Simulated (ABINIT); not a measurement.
# Run report: YSb, phonon calculation (part 1 of 2)

The run: phonon calculation of YSb (Fm-3m, 2 atoms in the cell). Method and program: Kohn-Sham DFT of a periodic cell, PBEsol, PseudoDojo NC SR PBEsol v0.4.1 standard, no spin polarisation (ABINIT 10.8.3).

The structure derives from an entry of the Crystallography Open Database.

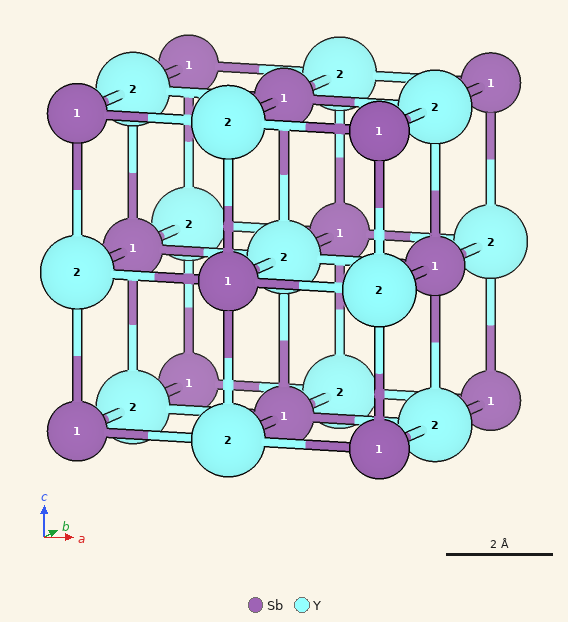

**Figure 1.** The structure as given in the input (ball-and-stick view of the cell 4 times as large as that of the calculation, set on its symmetry axes, seen slightly off an axis; atoms are numbered from 1 in the order of the input). Near neighbours in the crystal (not all of them lie inside the picture): Sb has 6 Y at 3.06 Å; Y has 6 Sb at 3.06 Å.

The input
```
# Datasets
ndtset 2

# Pseudopotentials
pp_dirpath "./"
pseudos "Sb.upf, Y.upf"

# Structure
acell 3*1.0 Angstrom
rprim
     0.0000000000     3.0590309900     3.0590309900
     3.0590309900     0.0000000000     3.0590309900
     3.0590309900     3.0590309900     0.0000000000
ntypat 2
znucl 51 39
natom 2
typat 1 2
chkprim 0
chksymtnons 0
tolsym 1.0e-6
xred
            0.0            0.0            0.0
            1/2            1/2            1/2

# Plane-wave basis
ecut 40.0
ecutsm 0.5

# k points
ngkpt 4 4 4
nshiftk 4
shiftk
     0.5000000000     0.5000000000     0.5000000000
     0.5000000000     0.0000000000     0.0000000000
     0.0000000000     0.5000000000     0.0000000000
     0.0000000000     0.0000000000     0.5000000000

# Exchange and correlation
ixc -116133

# Bands and occupations
nband 21
occopt 3
tsmear 0.05 eV

# SCF cycle
nstep 80

# Output
prteig 0
prtebands 0
prtwf 0
prtden 0
prtpot 0

# Dataset 1: ground state
kptopt1 1
tolvrs1 1.0e-15
prtwf1 1
tolwfr1 1.0e-14
nbdbuf1 4
nline1 6

# Dataset 2: response at q = 0 to atomic displacements
rfphon2 1
rfatpol2 1 2
rfdir2 1 1 1
getwfk2 1
kptopt2 2
nqpt2 1
qpt2 0.0 0.0 0.0
tolvrs2 1.0e-8
```

File mrgddb.in
```
merged_DDB
YSb
2
runo_DS1_DDB
runo_DS2_DDB
```

File anaddb.abi
```
ddb_filepath "merged_DDB"
output_file "anaddb.abo"
outdata_prefix "ana"
asr 1
chneut 0
dipdip 0
dieflag 0
enunit 0
eivec 1
nph1l 1
qph1l 0.0 0.0 0.0 1.0
```

Machine: 4 threads of Arm Neoverse V1, 24 GiB of memory available, shared host.

Run as:
```bash
mpirun --bind-to none -np 4 abinit run.abi > log 2>&1
mrgddb < mrgddb.in > mrgddb.log 2>&1
anaddb anaddb.abi > anaddb.log 2>&1
```

Output
```
.Version 10.8.3 of ABINIT
 DATASET    1 : space group Fm -3 m (#225); Bravais cF (face-center cubic)
================================================================================
 Values of the parameters that define the memory need for DATASET  1.
     intxc =       0    ionmov =       0      iscf =       7    lmnmax =       6
     lnmax =       6     mgfft =      48  mpssoang =       3    mqgrid =    3001
     natom =       2  nloc_mem =       1    nspden =       1   nspinor =       1
    nsppol =       1      nsym =      48    n1xccc =    2501    ntypat =       2
    occopt =       3   xclevel =       2
       mpw =        4684          nfft =      110592          nkpt =          10
================================================================================
================================================================================

 DATASET    2 : space group Fm -3 m (#225); Bravais cF (face-center cubic)
================================================================================
 Values of the parameters that define the memory need for DATASET  2 (RF).
     intxc =       0      iscf =       7    lmnmax =       6     lnmax =       6
     mgfft =      48  mpssoang =       3    mqgrid =    3001     natom =       2
  nloc_mem =       1    nspden =       1   nspinor =       1    nsppol =       1
      nsym =      48    n1xccc =    2501    ntypat =       2    occopt =       3
   xclevel =       2
      nfft =      110592          nkpt =         128
================================================================================
================================================================================

--------------------------------------------------------------------------------
------------- Echo of variables that govern the present computation ------------
--------------------------------------------------------------------------------
 -outvars: echo values of preprocessed input variables --------
            acell      1.8897261259E+00  1.8897261259E+00  1.8897261259E+00 Bohr
              amu      1.21753000E+02  8.89058500E+01
          chkprim           0
      chksymtnons           0
             ecut      4.00000000E+01 Hartree
           ecutsm      5.00000000E-01 Hartree
           getwfk1          0
           getwfk2          1
              ixc     -116133
           jdtset        1    2
                       outvar_i_n : Printing only first  50 k-points.
           kptopt1          1
           kptopt2          2
         kptrlatt        4   -4    4     -4    4    4     -4   -4    4
          kptrlen      4.62458463E+01
            natom           2
            nband1         21
            nband2         21
           nbdbuf1          4
           nbdbuf2          2
           ndtset           2
            ngfft          48      48      48
             nkpt1         10
             nkpt2        128
            nline1          6
            nline2          4
             nqpt1          0
             nqpt2          1
            nstep          80
             nsym          48
           ntypat           2
                       prtocc : prtvol=0, do not print more k-points.
           occopt           3
        optdriver1          0
        optdriver2          1
           prtden           0
        prtebands           0
           prteig           0
            prtwf1          1
            prtwf2          0
           rfphon1          0
           rfphon2          1
            rprim      0.0000000000E+00  3.0590309900E+00  3.0590309900E+00
                       3.0590309900E+00  0.0000000000E+00  3.0590309900E+00
                       3.0590309900E+00  3.0590309900E+00  0.0000000000E+00
           shiftk      5.00000000E-01  5.00000000E-01  5.00000000E-01
          spgroup         225
           tolsym      1.00000000E-06
           tolvrs1     1.00000000E-15
           tolvrs2     1.00000000E-08
           tolwfr1     1.00000000E-14
           tolwfr2     0.00000000E+00
           tsmear      1.83746611E-03 Hartree
            typat      1  2
                       outvars : Printing only first  50 k-points.
           xangst      0.0000000000E+00  0.0000000000E+00  0.0000000000E+00
                       3.0590309900E+00  3.0590309900E+00  3.0590309900E+00
            xcart      0.0000000000E+00  0.0000000000E+00  0.0000000000E+00
                       5.7807307818E+00  5.7807307818E+00  5.7807307818E+00
             xred      0.0000000000E+00  0.0000000000E+00  0.0000000000E+00
                       5.0000000000E-01  5.0000000000E-01  5.0000000000E-01
            znucl       51.00000   39.00000

================================================================================

 chkinp: Checking input parameters for consistency, jdtset=   1.

 chkinp: Checking input parameters for consistency, jdtset=   2.

================================================================================
== DATASET  1 ==================================================================

--- !DatasetInfo
iteration_state: {dtset: 1, }
dimensions: {natom: 2, nkpt: 10, mband: 21, nsppol: 1, nspinor: 1, nspden: 1, mpw: 4684, }
cutoff_energies: {ecut:  40.0, pawecutdg:  -1.0, }
electrons: {nelect:   2.60000000E+01, charge:   0.00000000E+00, occopt:   3.00000000E+00, tsmear:   1.83746611E-03, }
meta: {optdriver: 0, ionmov: 0, optcell: 0, iscf: 7, paral_kgb: 0, }
...

 Real(R)+Recip(G) space primitive vectors, cartesian coordinates (Bohr,Bohr^-1):
 R(1)=  0.0000000  5.7807308  5.7807308  G(1)= -0.0864943  0.0864943  0.0864943
 R(2)=  5.7807308  0.0000000  5.7807308  G(2)=  0.0864943 -0.0864943  0.0864943
 R(3)=  5.7807308  5.7807308  0.0000000  G(3)=  0.0864943  0.0864943 -0.0864943
 Unit cell volume ucvol=  3.8634761E+02 bohr^3
 Angles (23,13,12)=  6.00000000E+01  6.00000000E+01  6.00000000E+01 degrees

 getcut: wavevector=  0.0000  0.0000  0.0000  ngfft=  48  48  48
         ecut(hartree)=     40.000   => boxcut(ratio)=   2.06228

--- Pseudopotential description ------------------------------------------------
- pspini: atom type   1  psp file is ./Sb.upf
  51.00000  15.00000  180301                  znucl, zion, pspdat
12 -116133 2 -1 1434                          pspcod,pspxc,lmax,lloc,mmax
     nproj     2     2     2

- pspini: atom type   2  psp file is ./Y.upf
  39.00000  11.00000  180301                  znucl, zion, pspdat
12 -116133 2 -1 1746                          pspcod,pspxc,lmax,lloc,mmax
     nproj     2     2     2

   1.16751221E+03                                ecore*ucvol(ha*bohr**3)
--------------------------------------------------------------------------------

================================================================================

--- !BeginCycle
iteration_state: {dtset: 1, }
solver: {iscf: 7, nstep: 80, nline: 6, wfoptalg: 0, }
tolerances: {tolwfr: 1.00E-14, tolvrs: 1.00E-15, }
...

     iter   Etot(hartree)      deltaE(h)  residm     vres2
 ETOT  1  -131.59619850359    -1.316E+02 4.556E-02 7.106E+01
 ETOT  2  -131.65246683027    -5.627E-02 1.756E-06 7.595E+00
 ETOT  3  -131.65317550415    -7.087E-04 1.161E-05 1.882E-02
 ETOT  4  -131.65317715127    -1.647E-06 5.066E-08 9.412E-04
 ETOT  5  -131.65317725494    -1.037E-07 1.767E-09 4.852E-05
 ETOT  6  -131.65317725890    -3.967E-09 9.754E-11 1.873E-06
 ETOT  7  -131.65317725905    -1.485E-10 3.990E-12 4.205E-08
 ETOT  8  -131.65317725905     1.592E-12 6.190E-14 5.932E-10
 ETOT  9  -131.65317725906    -1.003E-11 9.895E-15 1.414E-11
 ETOT 10  -131.65317725906     3.155E-12 9.986E-15 1.267E-12
 ETOT 11  -131.65317725906     2.018E-12 9.951E-15 1.555E-13
 ETOT 12  -131.65317725906    -1.563E-12 9.799E-15 5.178E-16

 At SCF step   12  max residual=  9.80E-15 < tolwfr=  1.00E-14 AND vres2   =  5.18E-16 < tolvrs=  1.00E-15 =>converged.

 Cartesian components of stress tensor (hartree/bohr^3)
  sigma(1 1)= -6.78636377E-06  sigma(3 2)=  0.00000000E+00
  sigma(2 2)= -6.78636377E-06  sigma(3 1)=  0.00000000E+00
  sigma(3 3)= -6.78636377E-06  sigma(2 1)=  0.00000000E+00

--- !ResultsGS
iteration_state: {dtset: 1, }
comment   : Summary of ground state results
lattice_vectors:
- [  0.0000000,   5.7807308,   5.7807308, ]
- [  5.7807308,   0.0000000,   5.7807308, ]
- [  5.7807308,   5.7807308,   0.0000000, ]
lattice_lengths: [   8.17519,    8.17519,    8.17519, ]
lattice_angles: [ 60.000,  60.000,  60.000, ] # degrees, (23, 13, 12)
lattice_volume:   3.8634761E+02
convergence: {deltae: -1.563E-12, res2:  5.178E-16, residm:  9.799E-15, diffor: null, }
etotal    :  -1.31653177E+02
entropy   :   0.00000000E+00
fermie    :   2.78352744E-01
cartesian_stress_tensor: # hartree/bohr^3
- [ -6.78636377E-06,   0.00000000E+00,   0.00000000E+00, ]
- [  0.00000000E+00,  -6.78636377E-06,   0.00000000E+00, ]
- [  0.00000000E+00,   0.00000000E+00,  -6.78636377E-06, ]
pressure_GPa:   1.9966E-01
xred      :
- [  0.0000E+00,   0.0000E+00,   0.0000E+00, Sb]
- [  5.0000E-01,   5.0000E-01,   5.0000E-01,  Y]
cartesian_forces: # hartree/bohr
- [ -0.00000000E+00,  -0.00000000E+00,  -0.00000000E+00, ]
- [ -0.00000000E+00,  -0.00000000E+00,  -0.00000000E+00, ]
force_length_stats: {min:   0.00000000E+00, max:   0.00000000E+00, mean:   0.00000000E+00, }
...

 Integrated electronic density in atomic spheres:
 ------------------------------------------------
 Atom  Sphere_radius  Integrated_density
    1        2.00000         11.28303862
    2        2.00000          7.47981174
================================================================================

 ----iterations are completed or convergence reached----

 Mean square residual over all n,k,spin=   43.970E-16; max=  97.991E-16
 reduced coordinates (array xred) for    2 atoms
       0.000000000000      0.000000000000      0.000000000000
       0.500000000000      0.500000000000      0.500000000000
 rms dE/dt=  0.0000E+00; max dE/dt=  0.0000E+00; dE/dt below (all hartree)
    1       0.000000000000      0.000000000000      0.000000000000
    2       0.000000000000      0.000000000000      0.000000000000

 cartesian coordinates (angstrom) at end:
    1      0.00000000000000     0.00000000000000     0.00000000000000
    2      3.05903099000000     3.05903099000000     3.05903099000000

 cartesian forces (hartree/bohr) at end:
    1     -0.00000000000000    -0.00000000000000    -0.00000000000000
    2     -0.00000000000000    -0.00000000000000    -0.00000000000000
 frms,max,avg= 0.0000000E+00 0.0000000E+00   0.000E+00  0.000E+00  0.000E+00 h/b

 cartesian forces (eV/Angstrom) at end:
    1     -0.00000000000000    -0.00000000000000    -0.00000000000000
    2     -0.00000000000000    -0.00000000000000    -0.00000000000000
 frms,max,avg= 0.0000000E+00 0.0000000E+00   0.000E+00  0.000E+00  0.000E+00 e/A
 length scales=  1.889726125908  1.889726125908  1.889726125908 bohr
              =  1.000000000000  1.000000000000  1.000000000000 angstroms
 Fermi (or HOMO) energy (hartree) =   0.27835   Average Vxc (hartree)=  -0.38087
 Eigenvalues (hartree) for nkpt=  10  k points:
 kpt#   1, nband= 21, wtk=  0.09375, kpt= -0.1250 -0.2500  0.0000 (reduced coord)
  -1.29152   -0.75305   -0.75287   -0.75153   -0.75146   -0.75145   -0.55802   -0.55670
  -0.55641   -0.06996    0.19672    0.24269    0.25281    0.31174    0.35282    0.36725
   0.40090    0.42695    0.52890    0.56944    0.58388
      occupation numbers for kpt#   1
   2.00000    2.00000    2.00000    2.00000    2.00000    2.00000    2.00000    2.00000
   2.00000    2.00000    2.00000    2.00000    2.00000    0.00000    0.00000    0.00000
   0.00000    0.00000    0.00000    0.00000    0.00000
 prteigrs : prtvol=0 or 1, do not print more k-points.
```
